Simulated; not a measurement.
## Field-gradient calculation of Mg₂₇SbO₂₆ (part 1 of 3)

System: Mg₂₇SbO₂₆ (defect cell, 54 atoms in the cell).
Method: DFT, PBE, plane waves, PAW, spin-polarised.

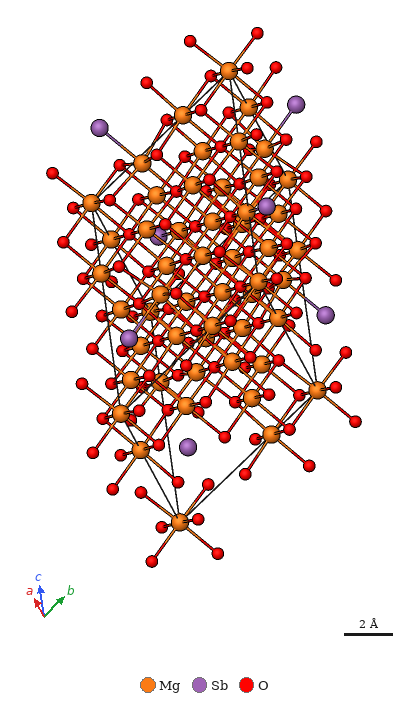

**Figure 1.** The input geometry (ball-and-stick view of the cell of the calculation, seen at an oblique angle; bonded neighbours outside the cell are drawn too). An atom can appear more than once, as a periodic image. Near neighbours in the periodic cell (some may lie outside the picture): Mg has 6 O at 2.04 to 2.12 Å; Mg has 5 O at 1.90 to 2.18 Å and 1 Sb at 2.39 Å; Sb has 6 Mg at 2.39 Å; O has 6 Mg at 1.90 to 2.18 Å.

Input:
```yaml
crystal:
  lattice:
    - [0.0, 6.3255, 6.3255]
    - [6.3255, 0.0, 6.3255]
    - [6.3255, 6.3255, 0.0]
  atoms:
    - { symbol: Mg, position: [0.0003478781, 0.0003478781, 0.0005873808] }
    - { symbol: Mg, position: [-0.0221109005, -0.0221109005, 0.355680957] }
    - { symbol: Mg, position: [0.0003574063, 0.0003574063, 0.665841398] }
    - { symbol: Mg, position: [-0.0222466266, 0.3555799599, -0.021678743] }
    - { symbol: Mg, position: [-0.0223072032, 0.3556405365, 0.3555413489] }
    - { symbol: Mg, position: [0.0014661068, 0.3318672265, 0.6669202145] }
    - { symbol: Mg, position: [0.0003262645, 0.6656980182, 0.0005634579] }
    - { symbol: Mg, position: [0.0014782431, 0.6666653903, 0.3321101759] }
    - { symbol: Mg, position: [0.0014784687, 0.6666589354, 0.6669140041] }
    - { symbol: Mg, position: [0.3555799599, -0.0222466266, -0.021678743] }
    - { symbol: Mg, position: [0.3556405365, -0.0223072032, 0.3555413489] }
    - { symbol: Mg, position: [0.3318672265, 0.0014661068, 0.6669202145] }
    - { symbol: Mg, position: [0.3554442338, 0.3554442338, -0.0218741774] }
    - { symbol: Mg, position: [0.332975927, 0.332975927, 0.3332228773] }
    - { symbol: Mg, position: [0.3329854553, 0.3329854553, 0.6679498036] }
    - { symbol: Mg, position: [0.3318548646, 0.666674398, 0.0017180749] }
    - { symbol: Mg, position: [0.3330070688, 0.6676353152, 0.3332544073] }
    - { symbol: Mg, position: [0.3318550902, 0.6666679431, 0.666920476] }
    - { symbol: Mg, position: [0.6656980182, 0.0003262645, 0.0005634579] }
    - { symbol: Mg, position: [0.6666653903, 0.0014782431, 0.3321101759] }
    - { symbol: Mg, position: [0.6666589354, 0.0014784687, 0.6669140041] }
    - { symbol: Mg, position: [0.666674398, 0.3318548646, 0.0017180749] }
    - { symbol: Mg, position: [0.6676353152, 0.3330070688, 0.3332544073] }
    - { symbol: Mg, position: [0.6666679431, 0.3318550902, 0.666920476] }
    - { symbol: Mg, position: [0.6666666667, 0.6666666667, 0.0017307871] }
    - { symbol: Mg, position: [0.6666666667, 0.6666666667, 0.332097197] }
    - { symbol: Mg, position: [0.6666666667, 0.6666666667, 0.6669334499] }
    - { symbol: Sb, position: [0.1666666667, 0.1666666667, 0.1669961148], spin: 1.0 }
    - { symbol: O, position: [0.1666666667, 0.1666666667, 0.5091016439] }
    - { symbol: O, position: [0.1666666667, 0.1666666667, 0.8246959363] }
    - { symbol: O, position: [0.166651504, 0.5090010451, 0.1668981631] }
    - { symbol: O, position: [0.1649888372, 0.5005244405, 0.5008210049] }
    - { symbol: O, position: [0.1666662945, 0.509002881, 0.824582031] }
    - { symbol: O, position: [0.1666670389, 0.8243304524, 0.1669178731] }
    - { symbol: O, position: [0.1666818294, 0.8243322882, 0.5092173789] }
    - { symbol: O, position: [0.1683444961, 0.8328088929, 0.8330009493] }
    - { symbol: O, position: [0.5090010451, 0.166651504, 0.1668981631] }
    - { symbol: O, position: [0.5005244405, 0.1649888372, 0.5008210049] }
    - { symbol: O, position: [0.509002881, 0.1666662945, 0.824582031] }
    - { symbol: O, position: [0.5005382067, 0.5005382067, 0.1652452618] }
    - { symbol: O, position: [0.5005411925, 0.5005411925, 0.5008359895] }
    - { symbol: O, position: [0.5057154143, 0.5057154143, 0.8278652606] }
    - { symbol: O, position: [0.5091155591, 0.8242177742, 0.1669151273] }
    - { symbol: O, position: [0.5057378357, 0.8275954976, 0.5059780965] }
    - { symbol: O, position: [0.5056967361, 0.8276365972, 0.8278901519] }
    - { symbol: O, position: [0.8243304524, 0.1666670389, 0.1669178731] }
    - { symbol: O, position: [0.8243322882, 0.1666818294, 0.5092173789] }
    - { symbol: O, position: [0.8328088929, 0.1683444961, 0.8330009493] }
    - { symbol: O, position: [0.8242177742, 0.5091155591, 0.1669151273] }
    - { symbol: O, position: [0.8275954976, 0.5057378357, 0.5059780965] }
    - { symbol: O, position: [0.8276365972, 0.5056967361, 0.8278901519] }
    - { symbol: O, position: [0.8327921409, 0.8327921409, 0.1685850411] }
    - { symbol: O, position: [0.827617919, 0.827617919, 0.505962756] }
    - { symbol: O, position: [0.8327951267, 0.8327951267, 0.8329883418] }
magnetization:
  spin_polarized: true
kpoints:
  mp_grid: { grid: [3, 3, 3] }
scf:
  occupations: { method: tetrahedron }
  convergence: { dr2_threshold: 1.0e-06 }
hamiltonian:
  xc: pbe
  pseudopotentials: { kind: paw }
output:
  forces: true
  stress: true
  populations: true
  efg:
    quadrupole_moments_barn: { Mg: 0.1994, Sb: -0.543, O: -0.02558 }
    contact_densities: true
```

Launch command:
```bash
dft run input.yaml --threads 4 --pin off --max-ram 10240MiB --backend cpu --events-out ev --progress --plain --runs-dir out
```

The program's output:
```
Warning: output.forces, output.stress, relax.cell or npt_langevin: where a Kohn–Sham band that disperses or a degenerate level is filled in part under the method tetrahedron, the forces or the stress that this run publishes need not agree with its energy (scf.occupations.method in the input reference, under Limitations); prefer a smearing scheme for the forces or the stress
Warning: scf.convergence.dr2_threshold = 1e-6 eV is looser than this run's default, which is 1e-7 eV or tighter. The error in the forces grows as the threshold's square root, so leave the key out unless less accurate forces are enough
Warning: output.stress: scf.convergence.dr2_threshold = 1e-6 eV is looser than the 5.4e-9 eV advised for a printed stress (1e-10 eV for each atom of the cell: 54). What an SCF threshold leaves in a stress goes as its square root, and in the free energy as the threshold itself, and one threshold admits the most on a small cell: of the crystals measured, under no hybrid functional and no lock of the moments, on runs that ended without the residual-converged pass, on stresses that held no estimate of that error, the worst erred by over 100 MPa in a component at 1e-7 eV an atom and by under 5 at 1e-10. Set scf.convergence.dr2_threshold to 5.4e-9 eV or tighter. The threshold is an SCF's pass mark: one that does not reach it within its budget of iterations ends unconverged, or closes short of it on a stop that the run arms, and scf.convergence.dr2_threshold's page says what that costs each kind of run
band count auto-derived: 277 (N_el = 441.0; filled up to band 221; 275 by the electrons, moments and atoms)
Sb: output.efg is read without spin–orbit coupling, which moves field gradients at and beside such atoms by some per cent and up to a factor of two; PAW files take it under magnetization.noncollinear and magnetization.spin_orbit
Engine: dft, aarch64-unknown-linux-gnu
Pseudopotentials: kind: paw
Pseudopotential: Mg, paw, valence charge 10, recommended cutoff 420 eV (normal), Mg.paw
Pseudopotential: Sb, paw, valence charge 15, recommended cutoff 420 eV (normal), Sb.paw
Pseudopotential: O, paw, valence charge 6, recommended cutoff 420 eV (normal), O.paw
Functional definition: PBE
  parameter kappa = 0.804
  parameter beta = 0.06672455060314922
  exchange = pbe_x(kappa = kappa, mu = beta*pi^2/3)
  correlation = pbe_c(beta = beta)
Crystal: 54 atoms, lattice volume = 506.191 Å³
Basis set: ecut = 420 eV, 9841 PW (Γ), exchange–correlation on 120×120×120 points (8 copies of the dense FFT grid, shifted against one another)
Bands: 277, of which v1, the nominal top of the filled ones, is band 221 counted from 1 (220 counted from 0)
Symmetry: 4 space group operations
Space group: Imm2 (ITA 44), of the structure as read, at distance tolerance 8.0e-5 Å
Magnetic group: BNS 44.229 (UNI 327), of the structure as read, at distance tolerance 8.0e-5 Å
k-points: 8 of 27 (time reversal used)
Non-local potential: Mg, projectors of the file, l = 0: 3, l = 1: 2, l = 2: 1
Non-local potential: Sb, projectors of the file, l = 0: 2, l = 1: 2, l = 2: 2, l = 3: 2
Non-local potential: O, projectors of the file, l = 0: 2, l = 1: 2, l = 2: 1
PAW form: soft (Blöchl's): semilocal exchange-correlation on the pseudo side does not see the compensation charge
PAW one-centre angular grid: Mg, 110 points (default); XC on 64 Gauss nodes
PAW one-centre angular grid: Sb, 590 points (default); XC on 64 Gauss nodes
PAW one-centre angular grid: O, 110 points (default); XC on 64 Gauss nodes
Initial density: superposition of atomic densities (chi_scale 0.1, normalization cell, long waves kept (reshape's long-wave potential 0.30 eV rms))
Starting moments: Σ|m| = 1 μB on 1 of 54 sites
Initial wavefunctions: pseudopotential atomic-orbital guess
Functional: x = pbe(κ = 0.804, μ = 0.2195149727645171), c = pbe(β = 0.06672455060314922)
SCF iter   1: F=—  HF=-73247.585717 eV  |F-HF|=—  |Δ(HF+E_count)|=         —  Δρ=3.85e-2 (↑3.75e-2 ↓3.85e-2)  dr2=1.78e1  dr2_m=7.12e-1  M=0.940 μB ∫|m|=0.942 μB  β_m=0.30  ethr=3.10e-3  ⟨swp⟩=6.0  Hψ=19132  notcnv=0  defer=223
preconditioner: auto → Kerker (q_TF=auto, 2.666 Å⁻¹)  [metal: no gap  n_scr=168 (ndim 8)  ℏωp=24.2 eV  f_vac=0.000]
spin=Collinear: Kerker preconditioning applied to the charge; magnetization (m = ρ↑ − ρ↓) channel mixes plain (no charge-response kernel on spin).
SCF iter   2: F=—  HF=-73246.257126 eV  |F-HF|=—  |Δ(HF+E_count)|=    1.33e0  Δρ=2.79e-2 (↑2.74e-2 ↓2.79e-2)  dr2=1.12e1  dr2_m=3.53e-1  M=0.994 μB ∫|m|=0.999 μB  β_m=0.30  ethr=3.10e-3  ⟨swp⟩=2.0  Hψ=5232  notcnv=0  defer=758
SCF iter   3: F=—  HF=-73245.821076 eV  |F-HF|=—  |Δ(HF+E_count)|=   4.36e-1  Δρ=9.75e-3 (↑9.75e-3 ↓9.38e-3)  dr2=1.99e0  dr2_m=1.72e-1  M=1.000 μB ∫|m|=1.015 μB  β_m=0.30  ethr=2.54e-3  ⟨swp⟩=3.0  Hψ=9171  notcnv=0  defer=771
SCF iter   4: F=—  HF=-73245.413945 eV  |F-HF|=—  |Δ(HF+E_count)|=   4.07e-1  Δρ=5.93e-3 (↑5.61e-3 ↓5.93e-3)  dr2=8.77e-1  dr2_m=8.59e-2  M=1.000 μB ∫|m|=1.023 μB  β_m=0.30  ethr=4.51e-4  ⟨swp⟩=3.6  Hψ=8234  notcnv=0  defer=782
SCF iter   5: F=—  HF=-73245.343959 eV  |F-HF|=—  |Δ(HF+E_count)|=   7.00e-2  Δρ=4.20e-3 (↑3.72e-3 ↓4.20e-3)  dr2=4.93e-1  dr2_m=4.30e-2  M=1.000 μB ∫|m|=1.030 μB  β_m=0.30  ethr=1.99e-4  ⟨swp⟩=3.0  Hψ=6518  notcnv=0  defer=782
SCF iter   6: F=—  HF=-73245.218311 eV  |F-HF|=—  |Δ(HF+E_count)|=   1.26e-1  Δρ=3.00e-3 (↑3.00e-3 ↓2.91e-3)  dr2=1.39e-1  dr2_m=2.15e-2  M=1.000 μB ∫|m|=1.036 μB  β_m=0.30  ethr=1.12e-4  ⟨swp⟩=2.6  Hψ=5291  notcnv=0  defer=788
SCF iter   7: F=—  HF=-73245.187405 eV  |F-HF|=—  |Δ(HF+E_count)|=   3.09e-2  Δρ=2.17e-3 (↑2.17e-3 ↓1.98e-3)  dr2=5.28e-2  dr2_m=1.09e-2  M=1.000 μB ∫|m|=1.041 μB  β_m=0.30  ethr=3.14e-5  ⟨swp⟩=3.9  Hψ=7889  notcnv=0  defer=791
SCF iter   8: F=—  HF=-73245.205280 eV  |F-HF|=—  |Δ(HF+E_count)|=   1.79e-2  Δρ=1.51e-3 (↑1.51e-3 ↓1.36e-3)  dr2=1.32e-2  dr2_m=5.56e-3  M=1.000 μB ∫|m|=1.044 μB  β_m=0.30  ethr=1.20e-5  ⟨swp⟩=3.4  Hψ=7817  notcnv=0  defer=785
Mixer restart at iter 8: flushing history
spin-set hold released at iteration 8 (site moments contracting): the magnetisation degrees of freedom join the quasi-Newton model from the next iteration; the mixer history was flushed
SCF iter   9: F=—  HF=-73245.202763 eV  |F-HF|=—  |Δ(HF+E_count)|=   2.52e-3  Δρ=1.09e-3 (↑1.09e-3 ↓9.95e-4)  dr2=1.02e-2  dr2_m=2.82e-3  M=1.000 μB ∫|m|=1.046 μB  β_m=0.57  ethr=2.98e-6  ⟨swp⟩=2.0  Hψ=7748  notcnv=0  defer=785
SCF iter  10: F=—  HF=-73245.205340 eV  |F-HF|=—  |Δ(HF+E_count)|=   2.58e-3  Δρ=3.08e-4 (↑3.06e-4 ↓3.08e-4)  dr2=4.40e-3  dr2_m=5.82e-5  M=1.000 μB ∫|m|=1.051 μB  β_m=0.78  ethr=2.30e-6  ⟨swp⟩=2.1  Hψ=7296  notcnv=0  defer=785
SCF iter  11: F=—  HF=-73245.204923 eV  |F-HF|=—  |Δ(HF+E_count)|=   4.17e-4  Δρ=1.14e-4 (↑1.12e-4 ↓1.14e-4)  dr2=1.50e-3  dr2_m=6.85e-6  M=1.000 μB ∫|m|=1.054 μB  β_m=0.89  ethr=9.98e-7  ⟨swp⟩=3.0  Hψ=5130  notcnv=0  defer=785
SCF iter  12: F=—  HF=-73245.204439 eV  |F-HF|=—  |Δ(HF+E_count)|=   4.85e-4  Δρ=1.18e-4 (↑9.15e-5 ↓1.18e-4)  dr2=5.18e-4  dr2_m=2.54e-6  M=1.000 μB ∫|m|=1.054 μB  β_m=0.83  ethr=3.41e-7  ⟨swp⟩=3.0  Hψ=5156  notcnv=0  defer=785
SCF iter  13: F=—  HF=-73245.202105 eV  |F-HF|=—  |Δ(HF+E_count)|=   2.33e-3  Δρ=6.85e-5 (↑5.04e-5 ↓6.85e-5)  dr2=1.62e-4  dr2_m=1.56e-6  M=1.000 μB ∫|m|=1.054 μB  β_m=0.83  ethr=1.17e-7  ⟨swp⟩=2.9  Hψ=5698  notcnv=0  defer=785
SCF iter  14: F=—  HF=-73245.202053 eV  |F-HF|=—  |Δ(HF+E_count)|=   5.29e-5  Δρ=2.27e-5 (↑2.27e-5 ↓2.12e-5)  dr2=3.93e-5  dr2_m=1.59e-7  M=1.000 μB ∫|m|=1.054 μB  β_m=0.92  ethr=3.68e-8  ⟨swp⟩=3.1  Hψ=5278  notcnv=0  defer=785
SCF iter  15: F=—  HF=-73245.202044 eV  |F-HF|=—  |Δ(HF+E_count)|=   8.30e-6  Δρ=1.62e-5 (↑1.61e-5 ↓1.62e-5)  dr2=5.77e-6  dr2_m=1.08e-8  M=1.000 μB ∫|m|=1.054 μB  β_m=0.87  ethr=8.92e-9  ⟨swp⟩=3.3  Hψ=6690  notcnv=0  defer=785
SCF iter  16: F=—  HF=-73245.202038 eV  |F-HF|=—  |Δ(HF+E_count)|=   5.93e-6  Δρ=8.44e-6 (↑6.15e-6 ↓8.44e-6)  dr2=1.11e-6  dr2_m=3.25e-8  M=1.000 μB ∫|m|=1.054 μB  β_m=0.90  ethr=1.31e-9  ⟨swp⟩=2.9  Hψ=5545  notcnv=0  defer=785
iter 17 did not close the SCF: its close was put off for a magnetic moment that had not settled (scf_convergence_deferred on its scf_iter line)
SCF iter  17: F=-73245.202037 eV  HF=-73245.202037 eV  |F-HF|=7.54e-8  |Δ(HF+E_count)|=   8.24e-7  Δρ=2.48e-6 (↑1.46e-6 ↓2.48e-6)  dr2=1.26e-7  dr2_m=3.16e-9  M=1.000 μB ∫|m|=1.054 μB  β_m=0.95  ethr=2.27e-10  ⟨swp⟩=9.8  Hψ=21038  notcnv=0
iter 18 met the thresholds in force, and the SCF goes on: an eigenvalue changes by 20.72 meV, over its tolerance of 10.00 meV (output.eigenvalues, Limitations)
SCF iter  18: F=-73245.202038 eV  HF=-73245.202038 eV  |F-HF|=2.72e-8  |Δ(HF+E_count)|=   4.12e-7  Δρ=1.37e-6 (↑1.02e-6 ↓1.37e-6)  dr2=3.61e-8  dr2_m=5.90e-10  M=1.000 μB ∫|m|=1.054 μB  β_m=0.90  ethr=2.85e-11  ⟨swp⟩=2.0  Hψ=11197  notcnv=0
SCF iter  19: F=-73245.202038 eV  HF=-73245.202038 eV  |F-HF|=7.99e-9  |Δ(HF+E_count)|=   4.18e-7  Δρ=7.41e-7 (↑5.54e-7 ↓7.41e-7)  dr2=1.10e-8  dr2_m=3.06e-10  M=1.000 μB ∫|m|=1.054 μB  ethr=8.19e-12  ⟨swp⟩=1.0  Hψ=9898  notcnv=0
SCF 1 converged in 19 iterations: F = -73245.202038 eV  dr2 = 1.10e-8
  greatest PAW one-centre occupation: 1.000 electrons in one spin orbital (limit 2), on the Mg atom at site 26 (counted from 0), in its partial waves of l = 0
```

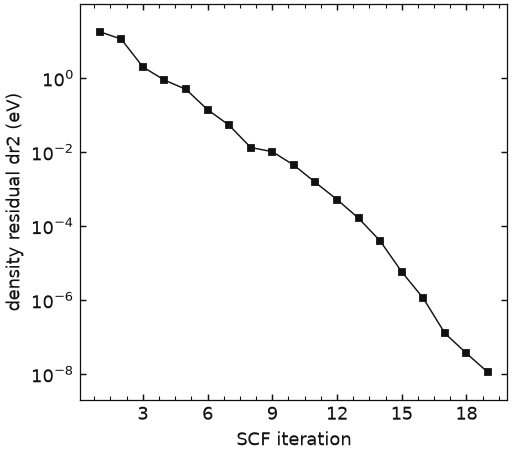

**Figure 2.** Convergence of the self-consistent field: density residual dr2 against the SCF iteration. The residual falls at every step.

```
this state was not tested for a lower state beside it, because cold or Methfessel-Paxton smearing, or corrected tetrahedra, fill the levels in a way that the test cannot read (fill_not_monotonic; see scf.lower_state_search)
SCF converged after 19 iterations
an eigenvalue changed by more than its tolerance at an iteration that met the thresholds in force, so the SCF went on 1 time: the last check found none over its tolerance
Magnetization: 1.0000 μB (221.0000 up, 220.0000 down)
Absolute magnetization: 1.0545 μB (∫|ρ↑−ρ↓|, with the PAW one-centre terms)
Spin contamination: 0.0007 ħ² per cell (⟨S²⟩ above its minimum at these occupations)
Per-site moments (μB) at R_I (Å): [(-0.00024188945748145502, 0.868659345030204), (0.004695942625896786, 0.7841957915874219), (-0.00024225923262248335, 0.8686091900685913), (0.004706646074306811, 0.7842106234425599), (0.004708567288254378, 0.7841745968249452), (0.00018479477419121424, 0.842954575026221), (-0.00023205515628352724, 0.868726742332333), (0.00017599129556111133, 0.8426414083226424), (0.0001760942624442404, 0.8426468880325644), (0.004706646074307021, 0.7842106234425599), (0.004708567288254496, 0.7841745968249452), (0.00018479477419137218, 0.842954575026221), (0.004695942625896695, 0.7841957915874215), (-0.00024225923262258993, 0.8686091900685913), (-0.00024188945748151455, 0.868659345030204), (0.0001760942624443318, 0.8426468880325643), (-0.00023205515628340592, 0.8687267423323329), (0.00017599129556109176, 0.8426414083226429), (-0.00023205515628329173, 0.868726742332333), (0.000175991295561206, 0.8426414083226424), (0.00017609426244433825, 0.8426468880325644), (0.0001760942624440862, 0.8426468880325643), (-0.0002320551562836343, 0.8687267423323329), (0.00017599129556093124, 0.8426414083226429), (0.00016690140369537686, 0.8423390222712687), (0.00016671751345270067, 0.8423329597883147), (-1.0592384984694863e-5, 0.8398823463252947), (0.19007409819647056, 0.9850494352654107), (0.029259846202821044, 0.8430637874666669), (0.02918538946243398, 0.842954575026221), (0.0277035363476318, 0.8426989941457208), (0.0002136307010099275, 0.866798517386657), (0.027668627332619322, 0.8426414083226429), (0.027668627332619287, 0.8426414083226424), (0.02770353634763178, 0.8426989941457208), (0.0002136307010099189, 0.8667985173866571), (0.027703536347631834, 0.8426989941457208), (0.00021363070100992757, 0.866798517386657), (0.027668627332619416, 0.8426414083226429), (0.0001981687423074278, 0.8668787609106154), (0.00019858996468427904, 0.8668807017716043), (-0.00011356099395313795, 0.7841957915874215), (0.026245962432512048, 0.8423329597883147), (-0.00011358721542486871, 0.7841745968249452), (-0.00011349325645367196, 0.7842106234425599), (0.02766862733261929, 0.8426414083226424), (0.027703536347631903, 0.8426989941457208), (0.00021363070101000867, 0.8667985173866571), (0.026245962432512003, 0.8423329597883147), (-0.00011358721542486494, 0.7841745968249452), (-0.0001134932564536908, 0.7842106234425599), (0.00019858996468430463, 0.8668807017716029), (-0.00011356099395308137, 0.7841957915874219), (0.00019816874230758235, 0.8668787609106154)]
```

Time and hardware: the run behind this (54 atoms in its input) took 3.2 min (wall time) on 4 threads of Arm Neoverse V2, with a peak memory of 3.7 GiB. The host was shared with other jobs. The program was a development build.
